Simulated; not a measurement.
Single-point calculation of Eu$_{2}$H$_{3}$Cl (part 1 of 2)

- system: Eu$_{2}$H$_{3}$Cl (P-3m1, 18 atoms in the cell)
- method: DFT PBEsol+U, scalar-relativistic, plane waves, PAW, Ueff = 5 eV on Eu f, spin-polarised

The structure derives from a Materials Project entry. It belongs to a series of runs on one base structure; here: the perfect crystal in a cell of 18 atoms. Figures and captions count atoms from 1; the log counts them from 0 in places.

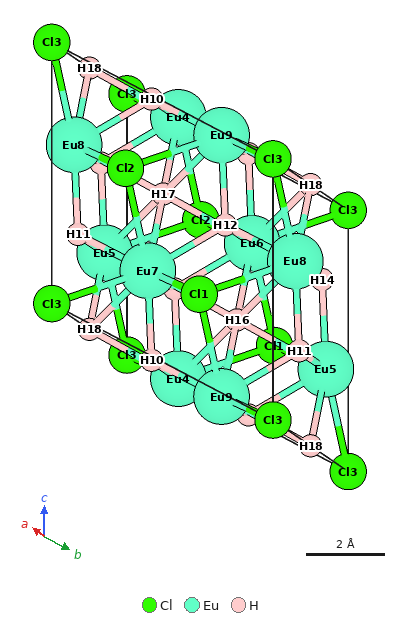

*The input geometry (ball-and-stick view of the cell of the calculation, seen at an oblique angle; atoms are numbered from 1 in the order of the input). An atom can appear more than once, as a periodic image.*

Input
```yaml
crystal:
  lattice:
    - [0.0, 0.0, -6.6737836453]
    - [0.0, -6.9233590994, 0.0]
    - [-5.9958048596, 3.4616795497, 0.0]
  atoms:
    - { symbol: Cl, position: [0.0, 0.6666666667, 0.3333333333] }
    - { symbol: Cl, position: [0.0, 0.3333333333, 0.6666666667] }
    - { symbol: Cl, position: [0.0, 1.0, 1.0] }
    - { symbol: Eu, position: [0.2967647983, 0.3333333333, 0.0], spin: 7.29 }
    - { symbol: Eu, position: [0.2967647983, 0.0, 0.3333333333], spin: 7.29 }
    - { symbol: Eu, position: [0.2967647983, 0.6666666667, 0.6666666667], spin: 7.29 }
    - { symbol: Eu, position: [0.7032352017, 0.3333333333, 0.3333333333], spin: 7.29 }
    - { symbol: Eu, position: [0.7032352017, 0.0, 0.6666666667], spin: 7.29 }
    - { symbol: Eu, position: [0.7032352017, 0.6666666667, 1.0], spin: 7.29 }
    - { symbol: H, position: [0.653244789, 0.3333333333, 0.0] }
    - { symbol: H, position: [0.653244789, 0.0, 0.3333333333] }
    - { symbol: H, position: [0.653244789, 0.6666666667, 0.6666666667] }
    - { symbol: H, position: [0.346755211, 0.3333333333, 0.3333333333] }
    - { symbol: H, position: [0.346755211, 0.0, 0.6666666667] }
    - { symbol: H, position: [0.346755211, 0.6666666667, 1.0] }
    - { symbol: H, position: [0.5, 0.6666666667, 0.3333333333] }
    - { symbol: H, position: [0.5, 0.3333333333, 0.6666666667] }
    - { symbol: H, position: [0.5, 1.0, 0.0] }
basis:
  ecutwfc: 420
  xc_grid: 2
kpoints:
  mp_grid: { grid: [3, 4, 4], shift: [0.0, 0.0, 0.0] }
hamiltonian:
  xc: pbesol
  hubbard: { sites: [{ species: Eu, l: f, u_eff: 5.0 }] }
scf:
  occupations: { method: gaussian, width: 0.05 }
  lower_state_search: "off"
output:
  forces: true
  stress: true
  eigenvalues: true
  populations: true
magnetization:
  spin_polarized: true
```

Run on 8 threads of Arm Neoverse V1, 24 GiB of memory available, shared host.

Run as:
```bash
dft run input.yaml --threads 8 --pin off --max-ram 14336MiB --backend cpu --events-out ev --progress --plain --runs-dir out
```

Log
```
Cl: projections on atomic orbitals take those of the free atom [Ne] 3s2 3p5, of charge +0.00 (hamiltonian.pseudopotentials.projection_atoms); the dataset's partial waves leave at most 2.1e-7 of an orbital's norm unspanned inside its sphere
Eu: projections on atomic orbitals take those of the free atom [Kr 4d10] 4f7 5s2 5p6 5d0 6s2, of charge +0.00 (hamiltonian.pseudopotentials.projection_atoms); the dataset's partial waves leave at most 1.0e-3 of an orbital's norm unspanned inside its sphere
H: projections on atomic orbitals take those of the free atom 1s1, of charge +0.00 (hamiltonian.pseudopotentials.projection_atoms); the dataset's partial waves leave at most 1.2e-11 of an orbital's norm unspanned inside its sphere
Engine: dft, aarch64-unknown-linux-gnu
Pseudopotentials: kind: paw
Pseudopotential: Cl, paw, valence charge 7, recommended cutoff 420 eV (normal), Cl.paw
Pseudopotential: Eu, paw, valence charge 17, recommended cutoff 420 eV (normal), Eu.paw
Pseudopotential: H, paw, valence charge 1, recommended cutoff 420 eV (normal), H.paw
Functional definition: PBEsol
  exchange = pbesol_x
  correlation = pbesol_c
Crystal: 18 atoms, lattice volume = 277.036 Å³
Basis set: ecut = 420 eV, 5393 PW (Γ), exchange–correlation on 90×96×96 points (8 copies of the dense FFT grid, shifted against one another)
Bands: 106, of which v1, the nominal top of the filled ones, is band 66 counted from 1 (65 counted from 0)
Symmetry: 36 space group operations
Space group: P-3m1 (ITA 164), of the structure as read, at distance tolerance 6.5e-5 Å
Magnetic group: BNS 164.85 (UNI 1315), of the structure as read, at distance tolerance 6.5e-5 Å
k-points: 9 of 48
Non-local potential: Cl, projectors of the file, l = 0: 2, l = 1: 2, l = 2: 2
Non-local potential: Eu, projectors of the file, l = 0: 3, l = 1: 2, l = 2: 2, l = 3: 3
Non-local potential: H, projectors of the file, l = 0: 2, l = 1: 1
PAW form: soft (Blöchl's): semilocal exchange-correlation on the pseudo side does not see the compensation charge
PAW frozen core: Cl, regenerated for the run's functional, and the local potential with it (the file was generated under x = pbe(κ = 0.804, μ = 0.2195149727645171), c = pbe(β = 0.06672455060314922))
PAW frozen core: Eu, regenerated for the run's functional, and the local potential with it (the file was generated under x = pbe(κ = 0.804, μ = 0.2195149727645171), c = pbe(β = 0.06672455060314922))
PAW one-centre angular grid: Cl, 110 points (default); XC on 64 Gauss nodes
PAW one-centre angular grid: Eu, 590 points (default); XC on 64 Gauss nodes
PAW one-centre angular grid: H, 110 points (default); XC on 64 Gauss nodes
Initial density: superposition of atomic densities (chi_scale 0.1, normalization cell, long waves kept (reshape's long-wave potential 0.81 eV rms))
Starting moments: Σ|m| = 43.74 μB on 6 of 18 sites
Initial wavefunctions: pseudopotential atomic-orbital guess
Functional: x = pbesol(κ = 0.804, μ = 0.12345679012345678), c = pbesol(β = 0.046)
SCF iter   1: F=—  HF=-55330.757375 eV  |F-HF|=—  |Δ(HF+E_count)|=         —  Δρ=3.05e-1 (↑3.05e-1 ↓2.18e-1)  dr2=6.09e1  dr2_m=1.70e2  M=42.000 μB ∫|m|=43.962 μB  β_m=1.00  ethr=3.10e-3  ⟨swp⟩=6.0  Hψ=7420  notcnv=0  defer=1
preconditioner: auto → Resta (q_TF=auto, 2.411 Å⁻¹)  ε∞=4.8  [insulator: Δε(μ)=1.362 eV  Ē_g=12.560 eV  σ=0.050 eV  W_gap=1.00  n_scr=70 (ndim 8)  ℏωp=24.4 eV  f_vac=0.000  D(μ)=0.00/eV (n_scr^D=0)  ε∞_Penn≈4.8]
spin=Collinear: Resta preconditioning applied to the charge; magnetization (m = ρ↑ − ρ↓) channel mixes plain (no charge-response kernel on spin).
SCF iter   2: F=—  HF=-55287.502376 eV  |F-HF|=—  |Δ(HF+E_count)|=    4.33e1  Δρ=6.13e-2 (↑6.13e-2 ↓2.89e-2)  dr2=2.01e1  dr2_m=3.73e0  M=42.000 μB ∫|m|=43.030 μB  β_m=1.00  ethr=3.10e-3  ⟨swp⟩=4.3  Hψ=5348  notcnv=0  defer=240
SCF iter   3: F=—  HF=-55295.666203 eV  |F-HF|=—  |Δ(HF+E_count)|=    8.16e0  Δρ=1.23e-2 (↑1.23e-2 ↓9.44e-3)  dr2=3.19e0  dr2_m=3.06e-2  M=42.000 μB ∫|m|=42.693 μB  β_m=1.00  ethr=3.10e-3  ⟨swp⟩=7.9  Hψ=6662  notcnv=0  defer=258
SCF iter   4: F=—  HF=-55310.898782 eV  |F-HF|=—  |Δ(HF+E_count)|=    1.52e1  Δρ=8.90e-3 (↑8.90e-3 ↓6.74e-3)  dr2=5.24e-1  dr2_m=3.05e-2  M=42.000 μB ∫|m|=42.637 μB  β_m=0.30  ethr=2.42e-3  ⟨swp⟩=7.6  Hψ=6566  notcnv=0  defer=267
SCF iter   5: F=—  HF=-55320.963510 eV  |F-HF|=—  |Δ(HF+E_count)|=    1.01e1  Δρ=5.93e-3 (↑3.35e-3 ↓5.93e-3)  dr2=1.48e-1  dr2_m=3.35e-2  M=42.000 μB ∫|m|=42.620 μB  β_m=0.30  ethr=3.97e-4  ⟨swp⟩=5.6  Hψ=4770  notcnv=0  defer=264
SCF iter   6: F=—  HF=-55324.627995 eV  |F-HF|=—  |Δ(HF+E_count)|=    3.66e0  Δρ=7.21e-3 (↑7.21e-3 ↓4.65e-3)  dr2=3.78e-2  dr2_m=8.19e-2  M=42.000 μB ∫|m|=42.590 μB  β_m=0.30  ethr=1.12e-4  ⟨swp⟩=6.8  Hψ=5150  notcnv=0  defer=295
SCF iter   7: F=—  HF=-55326.450788 eV  |F-HF|=—  |Δ(HF+E_count)|=    1.82e0  Δρ=4.58e-3 (↑2.88e-3 ↓4.58e-3)  dr2=1.75e-2  dr2_m=3.27e-2  M=42.000 μB ∫|m|=42.598 μB  β_m=1.00  ethr=2.86e-5  ⟨swp⟩=4.6  Hψ=4597  notcnv=0  defer=253
SCF iter   8: F=—  HF=-55327.402039 eV  |F-HF|=—  |Δ(HF+E_count)|=   9.51e-1  Δρ=1.29e-3 (↑1.29e-3 ↓1.05e-3)  dr2=1.03e-3  dr2_m=3.29e-3  M=42.000 μB ∫|m|=42.599 μB  β_m=0.30  ethr=1.33e-5  ⟨swp⟩=5.4  Hψ=4320  notcnv=0  defer=255
SCF iter   9: F=—  HF=-55327.738334 eV  |F-HF|=—  |Δ(HF+E_count)|=   3.36e-1  Δρ=1.15e-3 (↑7.34e-4 ↓1.15e-3)  dr2=6.24e-4  dr2_m=2.13e-3  M=42.000 μB ∫|m|=42.600 μB  β_m=0.30  ethr=7.77e-7  ⟨swp⟩=3.1  Hψ=3641  notcnv=0  defer=251
Mixer restart at iter 9: flushing history
spin-set hold released at iteration 9 (site moments contracting): the magnetisation degrees of freedom join the quasi-Newton model from the next iteration; the mixer history was flushed
SCF iter  10: F=—  HF=-55327.901569 eV  |F-HF|=—  |Δ(HF+E_count)|=   1.63e-1  Δρ=1.08e-3 (↑7.53e-4 ↓1.08e-3)  dr2=3.53e-4  dr2_m=2.06e-3  M=42.000 μB ∫|m|=42.600 μB  β_m=0.64  ethr=4.72e-7  ⟨swp⟩=3.5  Hψ=3482  notcnv=0  defer=250
SCF iter  11: F=—  HF=-55328.066624 eV  |F-HF|=—  |Δ(HF+E_count)|=   1.65e-1  Δρ=4.99e-4 (↑4.99e-4 ↓3.59e-4)  dr2=5.67e-5  dr2_m=4.63e-4  M=42.000 μB ∫|m|=42.600 μB  β_m=0.82  ethr=2.67e-7  ⟨swp⟩=5.1  Hψ=4796  notcnv=0  defer=254
SCF iter  12: F=—  HF=-55328.067083 eV  |F-HF|=—  |Δ(HF+E_count)|=   4.59e-4  Δρ=9.29e-5 (↑4.52e-5 ↓9.29e-5)  dr2=2.99e-5  dr2_m=5.41e-6  M=42.000 μB ∫|m|=42.603 μB  β_m=0.84  ethr=4.29e-8  ⟨swp⟩=2.6  Hψ=3623  notcnv=0  defer=248
SCF iter  13: F=—  HF=-55328.067109 eV  |F-HF|=—  |Δ(HF+E_count)|=   2.61e-5  Δρ=1.66e-4 (↑1.66e-4 ↓1.03e-5)  dr2=5.73e-5  dr2_m=1.86e-5  M=42.000 μB ∫|m|=42.602 μB  β_m=0.64  ethr=2.27e-8  ⟨swp⟩=2.5  Hψ=3422  notcnv=0  defer=248
SCF iter  14: F=—  HF=-55328.067080 eV  |F-HF|=—  |Δ(HF+E_count)|=   2.91e-5  Δρ=3.07e-5 (↑3.07e-5 ↓5.02e-6)  dr2=2.29e-6  dr2_m=6.24e-7  M=42.000 μB ∫|m|=42.603 μB  β_m=0.82  ethr=2.27e-8  ⟨swp⟩=2.0  Hψ=3065  notcnv=0  defer=248
SCF iter  15: F=-55328.067079 eV  HF=-55328.067079 eV  |F-HF|=2.80e-8  |Δ(HF+E_count)|=   8.38e-7  Δρ=3.23e-6 (↑3.23e-6 ↓1.12e-6)  dr2=3.92e-8  dr2_m=7.39e-9  M=42.000 μB ∫|m|=42.603 μB  ethr=7.58e-11  ⟨swp⟩=18.5  Hψ=15305  notcnv=0
SCF 1 converged in 15 iterations: F = -55328.067079 eV  dr2 = 3.92e-8
  greatest PAW one-centre occupation: 1.000 electrons in one spin orbital (limit 2), on the Eu atom at site 8 (counted from 0), in its partial waves of l = 0
```

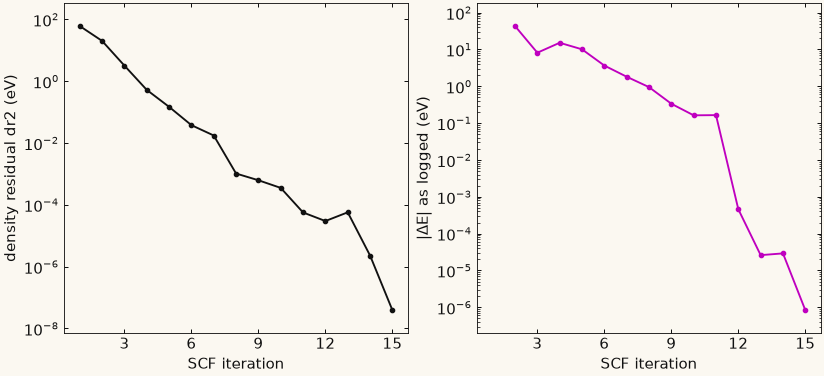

*Convergence of the self-consistent field: density residual dr2 and size of the energy change against the SCF iteration.*

The residual falls almost steadily, with no more than small rises.

```
SCF converged after 15 iterations
Magnetization: 42.0000 μB (87.0000 up, 45.0000 down)
Absolute magnetization: 42.6034 μB (∫|ρ↑−ρ↓|, with the PAW one-centre terms)
Spin contamination: 0.0508 ħ² per cell (⟨S²⟩ above its minimum at these occupations)
Per-site moments (μB) at R_I (Å): [(-0.013614846445455268, 1.254463479984958), (-0.013614846445454756, 1.254463479984958), (-0.013614846445454675, 1.254463479984958), (6.624765815940867, 0.9618579867361978), (6.624765815940866, 0.9618579867361978), (6.624765815940868, 0.9618579867361978), (6.624765815940864, 0.9618579867361978), (6.624765815940866, 0.9618579867361978), (6.624765815940864, 0.9618579867361978), (-0.007380897374725049, 0.9618579867361978), (-0.00738089737472524, 0.9618579867361978), (-0.007380897374726149, 0.9618579867361978), (-0.007380897374725182, 0.9618579867361978), (-0.007380897374725583, 0.9618579867361978), (-0.007380897374725519, 0.9618579867361978), (-0.017897309615532035, 1.0412532311289135), (-0.01789730961553155, 1.0412532311289135), (-0.01789730961553189, 1.0412532311289135)]
Free energy (F): -55328.067079 eV
Harris-Foulkes:  -55328.067079 eV  (|F-HF|=2.80e-8)
Internal energy: -55328.067079 eV  (E = F + TS)
E sigma→0 (E₀):  -55328.067079 eV
Fermi energy:    11.114551 eV
--- Per-component energies (eV) ---
  E_band       = -110.423961
  E_kinetic    = 2718.286923
  E_local      = -12718.121959  (includes V_loc(G=0)·N_el)
  E_nonlocal   = 2987.228863
  E_hartree    = 5029.360245
  E_xc         = -1455.545646
  E_vxc        = -1685.691898  (∫ρ·V_xc dr)
  E_hubbard    = 0.859987  (on-site DFT+U / exact-exchange correction)
  E_vhub       = -102.909770  (the Hubbard potential's part of the band-sum identity)
  E_paw        = -39672.860317  (= ΣΔE_a)
  E_vpaw       = -1367.937374  (= ΣTr[D̂ρ^β])
  E_aug_tail   = -0.009844  (compensation charges beyond the density's cutoff)
  E_ewald      = -12221.021613
  E_core_change = 3.756283  (= ΣΔE_core)
  E_smearing   = -0.000000  (= −TS)
  E_closure    = -0.000000  (closes the sum)
  Σ components = -55328.067079   (vs F -55328.067079, Δ=0.00e0)
```

Timing: the PBEsol+U single point behind this (18 atoms in its input) needed 18 s of wall time on 8 threads of Arm Neoverse V1. The machine was shared with other jobs. The program was a development build.
